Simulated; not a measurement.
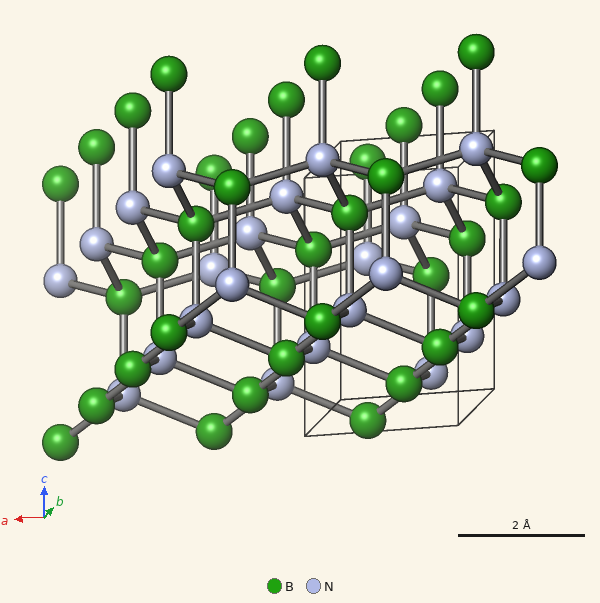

*The input geometry (ball-and-stick view of the cell of the calculation, repeated 3 × 4 × 1, seen at an oblique angle).*

# Run report: BN, geometry relaxation (part 1 of 2)

System: BN (P1, 4 atoms in the cell).
Method: DFT PBE, scalar-relativistic, plane waves, PAW, no spin polarisation.

The structure derives from a Materials Project entry. It belongs to a series of runs on one base structure; here: atom 4 moved 0.06 A; relaxed back.

The input:
```yaml
crystal:
  lattice:
    - [2.5545800962, 0.0, 0.0]
    - [-1.2772900481, 2.2123312593, 0.0]
    - [0.0, 0.0, 4.2245145363]
  atoms:
    - { symbol: B, position: [0.668124713, 0.3397472525, 0.9993510611] }
    - { symbol: B, position: [0.3347913797, 0.6730805859, 0.4993510611] }
    - { symbol: "N", position: [0.668124713, 0.3397472525, 0.6247393515] }
    - { symbol: "N", position: [0.3289591943, 0.6474249091, 0.1265585262] }
basis:
  ecutwfc: 420
kpoints:
  mp_grid: { grid: [12, 12, 6] }
hamiltonian:
  xc: pbe
scf:
  occupations: { method: gaussian, width: 0.05 }
output:
  forces: true
  stress: true
  eigenvalues: true
  write_density: true
  write_potential: true
  elf: true
  volumetric_format: npy
relax:
  adjacent_minimum: "off"
  f_tol: 0.01
  max_steps: 80
  cell: { stress_tol: 0.1 }
```

Launched with:
```bash
dft run input.yaml --threads 1 --pin off --max-ram 2560MiB --backend cpu --events-out ev --progress --plain --runs-dir out
```

What the program printed:
```
Engine: dft, aarch64-unknown-linux-gnu
Pseudopotentials: kind: paw
Pseudopotential: B, paw, valence charge 3, recommended cutoff 420 eV (normal), B.paw
Pseudopotential: N, paw, valence charge 5, recommended cutoff 420 eV (normal), N.paw
Functional definition: PBE
  parameter kappa = 0.804
  parameter beta = 0.06672455060314922
  exchange = pbe_x(kappa = kappa, mu = beta*pi^2/3)
  correlation = pbe_c(beta = beta)
Crystal: 4 atoms, lattice volume = 23.875 Å³
Basis set: ecut = 420 eV, 465 PW (Γ), exchange–correlation on 36×36×60 points (8 copies of the dense FFT grid, shifted against one another)
Bands: 12, of which v1, the nominal top of the filled ones, is band 8 counted from 1 (7 counted from 0)
Symmetry: 1 space group operations
Space group: P1 (ITA 1), of the structure as read, at distance tolerance 2.9e-5 Å
k-points: 436 of 864 (time reversal used)
Non-local potential: B, projectors of the file, l = 0: 2, l = 1: 2, l = 2: 1
Non-local potential: N, projectors of the file, l = 0: 2, l = 1: 2, l = 2: 1
PAW form: soft (Blöchl's): semilocal exchange-correlation on the pseudo side does not see the compensation charge
PAW one-centre angular grid: B, 110 points (default); XC on 64 Gauss nodes
PAW one-centre angular grid: N, 110 points (default); XC on 64 Gauss nodes
Initial density: superposition of atomic densities (neutral atoms: chi_scale 0, normalization atom), corrected by the library's trained network
Initial wavefunctions: pseudopotential atomic-orbital guess
Functional: x = pbe(κ = 0.804, μ = 0.2195149727645171), c = pbe(β = 0.06672455060314922)
SCF iter   1: F=—  HF=-1084.440062 eV  |F-HF|=—  |Δ(HF+E_count)|=         —  Δρ=2.74e-3  dr2=9.03e-4  ethr=1.77e-3  ⟨swp⟩=5.5  Hψ=27914  notcnv=0
preconditioner: auto → none  [insulator: Δε(μ)=4.935 eV  Ē_g=17.493 eV  σ=0.050 eV  W_gap=1.00  n_scr=2 (ndim 8)  ℏωp=30.4 eV  f_vac=0.000  D(μ)=0.00/eV (n_scr^D=0)  ε∞_Penn≈4.0]
SCF iter   2: F=—  HF=-1084.440232 eV  |F-HF|=—  |Δ(HF+E_count)|=   1.70e-4  Δρ=9.95e-4  dr2=1.11e-4  ethr=5.64e-6  ⟨swp⟩=2.3  Hψ=12046  notcnv=0
SCF iter   3: F=—  HF=-1084.440344 eV  |F-HF|=—  |Δ(HF+E_count)|=   1.12e-4  Δρ=4.86e-4  dr2=1.64e-5  ethr=6.96e-7  ⟨swp⟩=2.9  Hψ=9445  notcnv=0
SCF iter   4: F=—  HF=-1084.440402 eV  |F-HF|=—  |Δ(HF+E_count)|=   5.82e-5  Δρ=5.59e-5  dr2=3.58e-7  ethr=1.03e-7  ⟨swp⟩=2.0  Hψ=8402  notcnv=0
iter 5 did not close the SCF: its close was put off for the readings that it lacked (scf_convergence_deferred on its scf_iter line)
SCF iter   5: F=-1084.440403 eV  HF=-1084.440403 eV  |F-HF|=2.74e-9  |Δ(HF+E_count)|=   5.70e-7  Δρ=9.35e-6  dr2=1.94e-8  ethr=2.24e-9  ⟨swp⟩=2.0  Hψ=8716  notcnv=0
SCF iter   6: F=-1084.440403 eV  HF=-1084.440403 eV  |F-HF|=2.80e-9  |Δ(HF+E_count)|=   7.08e-9  Δρ=3.50e-6  dr2=4.58e-9  ethr=1.21e-10  ⟨swp⟩=5.1  Hψ=28790  notcnv=0
SCF 1 converged in 6 iterations: F = -1084.440403 eV  dr2 = 4.58e-9
  greatest PAW one-centre occupation: 0.787 electrons in one spin orbital (limit 2), on the N atom at site 3 (counted from 0), in its partial waves of l = 0
relax step   1: F+E_penalty+E_count = -1084.44040273 eV  Δ(F+E_penalty+E_count) = +0.000e0 eV  max|allowed force component| = 1.272e0 eV/Å  Δτ_max = 0.0000 Å  P = +0.454 GPa  Ω = 23.875 Å³  (6 SCF iters, dr2 threshold 1.00e-7 eV, accepted)
Crystal: 4 atoms, lattice volume = 23.893 Å³
Initial density: handed on by an earlier stage of this run
Initial wavefunctions: those handed on with the density
iter 1 solved again at ethr=2.50e-5 eV; its pass at ethr=3.10e-3 eV (dr2=4.00e-3 eV) is discarded
SCF iter   1: F=—  HF=-1084.468228 eV  |F-HF|=—  |Δ(HF+E_count)|=         —  Δρ=5.45e-3  dr2=4.01e-3  ethr=2.50e-5  ⟨swp⟩=1.9  Hψ=38205  notcnv=0
preconditioner: auto → none  [insulator: Δε(μ)=5.110 eV  Ē_g=17.511 eV  σ=0.050 eV  W_gap=1.00  n_scr=2 (ndim 8)  ℏωp=30.4 eV  f_vac=0.000  D(μ)=0.00/eV (n_scr^D=0)  ε∞_Penn≈4.0]
SCF iter   2: F=—  HF=-1084.467059 eV  |F-HF|=—  |Δ(HF+E_count)|=   1.17e-3  Δρ=2.29e-3  dr2=5.28e-4  ethr=2.50e-5  ⟨swp⟩=2.1  Hψ=8319  notcnv=0
SCF iter   3: F=—  HF=-1084.466999 eV  |F-HF|=—  |Δ(HF+E_count)|=   5.93e-5  Δρ=6.14e-4  dr2=8.43e-5  ethr=3.30e-6  ⟨swp⟩=2.5  Hψ=8280  notcnv=0
SCF iter   4: F=—  HF=-1084.466985 eV  |F-HF|=—  |Δ(HF+E_count)|=   1.47e-5  Δρ=2.41e-4  dr2=6.60e-6  ethr=5.27e-7  ⟨swp⟩=2.1  Hψ=7497  notcnv=0
SCF iter   5: F=—  HF=-1084.466984 eV  |F-HF|=—  |Δ(HF+E_count)|=   2.97e-7  Δρ=5.23e-5  dr2=5.23e-7  ethr=4.13e-8  ⟨swp⟩=2.3  Hψ=7617  notcnv=0
SCF iter   6: F=-1084.466984 eV  HF=-1084.466984 eV  |F-HF|=5.62e-9  |Δ(HF+E_count)|=   9.25e-8  Δρ=1.30e-5  dr2=1.16e-8  ethr=2.50e-9  ⟨swp⟩=9.0  Hψ=36825  notcnv=0
SCF 2 converged in 6 iterations: F = -1084.466984 eV  dr2 = 1.16e-8
relax step   2: F+E_penalty+E_count = -1084.46698415 eV  Δ(F+E_penalty+E_count) = -2.658e-2 eV  max|allowed force component| = 7.052e-1 eV/Å  Δτ_max = 0.0264 Å  P = -0.027 GPa  Ω = 23.893 Å³  energy of the carried Pulay correction = -1.157e-4 eV  (6 SCF iters, dr2 threshold 4.00e-7 eV, accepted)
Crystal: 4 atoms, lattice volume = 23.872 Å³
iter 1 solved again at ethr=3.14e-5 eV; its pass at ethr=3.10e-3 eV (dr2=5.03e-3 eV) is discarded
SCF iter   1: F=—  HF=-1084.484790 eV  |F-HF|=—  |Δ(HF+E_count)|=         —  Δρ=5.65e-3  dr2=5.05e-3  ethr=3.14e-5  ⟨swp⟩=1.1  Hψ=40018  notcnv=0
preconditioner: auto → none  [insulator: Δε(μ)=5.219 eV  Ē_g=17.529 eV  σ=0.050 eV  W_gap=1.00  n_scr=2 (ndim 8)  ℏωp=30.4 eV  f_vac=0.000  D(μ)=0.00/eV (n_scr^D=0)  ε∞_Penn≈4.0]
SCF iter   2: F=—  HF=-1084.483037 eV  |F-HF|=—  |Δ(HF+E_count)|=   1.75e-3  Δρ=2.19e-3  dr2=5.82e-4  ethr=3.14e-5  ⟨swp⟩=2.1  Hψ=8335  notcnv=0
SCF iter   3: F=—  HF=-1084.482916 eV  |F-HF|=—  |Δ(HF+E_count)|=   1.21e-4  Δρ=4.66e-4  dr2=3.77e-5  ethr=3.64e-6  ⟨swp⟩=2.7  Hψ=8506  notcnv=0
SCF iter   4: F=—  HF=-1084.482916 eV  |F-HF|=—  |Δ(HF+E_count)|=   4.52e-7  Δρ=2.15e-4  dr2=9.75e-6  ethr=2.36e-7  ⟨swp⟩=2.1  Hψ=7930  notcnv=0
SCF iter   5: F=—  HF=-1084.482914 eV  |F-HF|=—  |Δ(HF+E_count)|=   1.61e-6  Δρ=7.86e-5  dr2=1.40e-6  ethr=6.09e-8  ⟨swp⟩=2.2  Hψ=6777  notcnv=0
SCF iter   6: F=-1084.482914 eV  HF=-1084.482914 eV  |F-HF|=3.88e-8  |Δ(HF+E_count)|=   2.25e-7  Δρ=2.00e-5  dr2=6.61e-8  ethr=2.50e-9  ⟨swp⟩=9.1  Hψ=38199  notcnv=0
SCF 3 converged in 6 iterations: F = -1084.482914 eV  dr2 = 6.61e-8
  greatest PAW one-centre occupation: 0.787 electrons in one spin orbital (limit 2), on the N atom at site 2 (counted from 0), in its partial waves of l = 0
relax step   3: F+E_penalty+E_count = -1084.48291365 eV  Δ(F+E_penalty+E_count) = -1.593e-2 eV  max|allowed force component| = 8.282e-3 eV/Å  Δτ_max = 0.0187 Å  P = +0.033 GPa  Ω = 23.872 Å³  energy of the carried Pulay correction = +2.063e-5 eV  (6 SCF iters, dr2 threshold 4.00e-7 eV, accepted)
iter 1 solved again at ethr=1.24e-8 eV; its pass at ethr=3.10e-3 eV (dr2=1.98e-6 eV) is discarded
SCF iter   1: F=—  HF=-1084.482907 eV  |F-HF|=—  |Δ(HF+E_count)|=         —  Δρ=1.15e-4  dr2=2.22e-6  ethr=1.24e-8  ⟨swp⟩=2.0  Hψ=36329  notcnv=0
preconditioner: auto → none  [insulator: Δε(μ)=5.227 eV  Ē_g=17.527 eV  σ=0.050 eV  W_gap=1.00  n_scr=2 (ndim 8)  ℏωp=30.4 eV  f_vac=0.000  D(μ)=0.00/eV (n_scr^D=0)  ε∞_Penn≈4.0]
SCF iter   2: F=—  HF=-1084.482909 eV  |F-HF|=—  |Δ(HF+E_count)|=   2.55e-6  Δρ=4.83e-5  dr2=3.75e-7  ethr=1.24e-8  ⟨swp⟩=2.1  Hψ=7677  notcnv=0
SCF iter   3: F=-1084.482909 eV  HF=-1084.482909 eV  |F-HF|=3.78e-8  |Δ(HF+E_count)|=   6.49e-8  Δρ=2.29e-5  dr2=7.75e-8  ethr=1.41e-9  ⟨swp⟩=8.4  Hψ=31719  notcnv=0
SCF 4 converged in 3 iterations: F = -1084.482909 eV  dr2 = 7.75e-8
relax step   4: F+E_penalty+E_count = -1084.48290925 eV  Δ(F+E_penalty+E_count) = +4.404e-6 eV  max|allowed force component| = 2.818e-4 eV/Å  Δτ_max = 0.0002 Å  P = -0.007 GPa  Ω = 23.875 Å³  energy of the carried Pulay correction = +3.643e-6 eV  (3 SCF iters, dr2 threshold 2.25e-7 eV, accepted)
Initial wavefunctions: pseudopotential atomic-orbital guess (no wavefunctions were taken with the density)
iter 1 solved again at ethr=2.37e-8 eV; its pass at ethr=3.10e-3 eV (dr2=3.80e-6 eV) is discarded
SCF iter   1: F=—  HF=-1084.482894 eV  |F-HF|=—  |Δ(HF+E_count)|=         —  Δρ=2.28e-5  dr2=7.71e-8  ethr=2.37e-8  ⟨swp⟩=3.0  Hψ=44013  notcnv=0
preconditioner: auto → none  [insulator: Δε(μ)=5.228 eV  Ē_g=17.527 eV  σ=0.050 eV  W_gap=1.00  n_scr=2 (ndim 8)  ℏωp=30.4 eV  f_vac=0.000  D(μ)=0.00/eV (n_scr^D=0)  ε∞_Penn≈4.0]
SCF iter   2: F=—  HF=-1084.482898 eV  |F-HF|=—  |Δ(HF+E_count)|=   3.20e-6  Δρ=1.07e-5  dr2=1.70e-8  ethr=4.82e-10  ⟨swp⟩=2.0  Hψ=8157  notcnv=0
SCF iter   3: F=—  HF=-1084.482898 eV  |F-HF|=—  |Δ(HF+E_count)|=   1.66e-9  Δρ=5.57e-6  dr2=2.94e-9  ethr=1.06e-10  ⟨swp⟩=2.2  Hψ=7711  notcnv=0
SCF iter   4: F=—  HF=-1084.482898 eV  |F-HF|=—  |Δ(HF+E_count)|=  5.57e-10  Δρ=2.35e-6  dr2=5.60e-10  ethr=1.83e-11  ⟨swp⟩=1.8  Hψ=7056  notcnv=0
SCF iter   5: F=-1084.482898 eV  HF=-1084.482898 eV  |F-HF|=4.09e-12  |Δ(HF+E_count)|=  1.08e-10  Δρ=5.81e-7  dr2=3.24e-11  ethr=1.00e-12  ⟨swp⟩=6.0  Hψ=22663  notcnv=0
SCF 5 converged in 5 iterations: F = -1084.482898 eV  dr2 = 3.24e-11
relax step   5: F+E_penalty+E_count = -1084.48289769 eV  Δ(F+E_penalty+E_count) = +1.156e-5 eV  max|allowed force component| = 1.168e-4 eV/Å  Δτ_max = 0.0000 Å  P = -0.005 GPa  Ω = 23.875 Å³  stress off target by 1.67e-2 GPa  SCF on the basis re-selected at this cell (its energy is not comparable with the rows above)  (5 SCF iters)
```

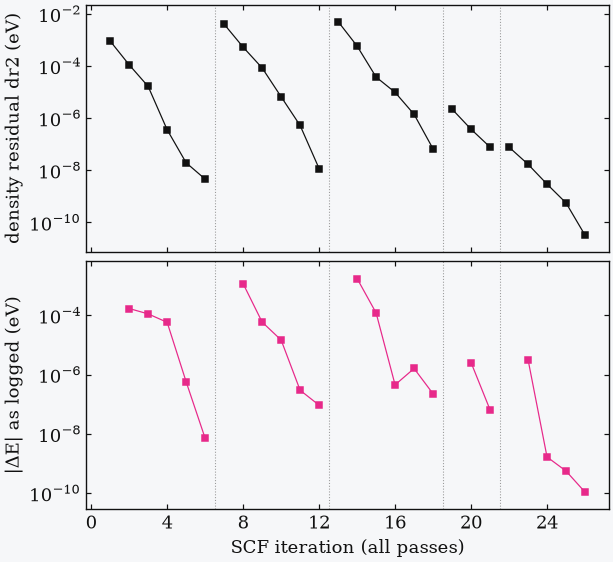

*Convergence of the self-consistent field: density residual dr2 and size of the energy change against the SCF iteration. The dotted lines part the SCF passes of the relaxation: geometry steps, rejected trials and re-solves on a re-selected basis.*

The 5 passes take 3 to 6 iterations each, 26 in all.

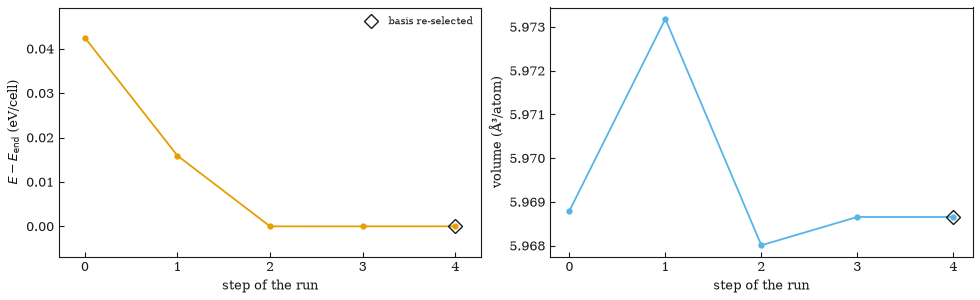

*Progress of the relaxation, step by step (the first geometry is step 0 here and step 1 in the log).*

The PBE cell relaxation behind this (4 atoms in its input) took 76 s of wall time on one thread of Arm Neoverse V2, with a peak memory of 0.44 GiB. The host was shared with other jobs. The program was a development build.
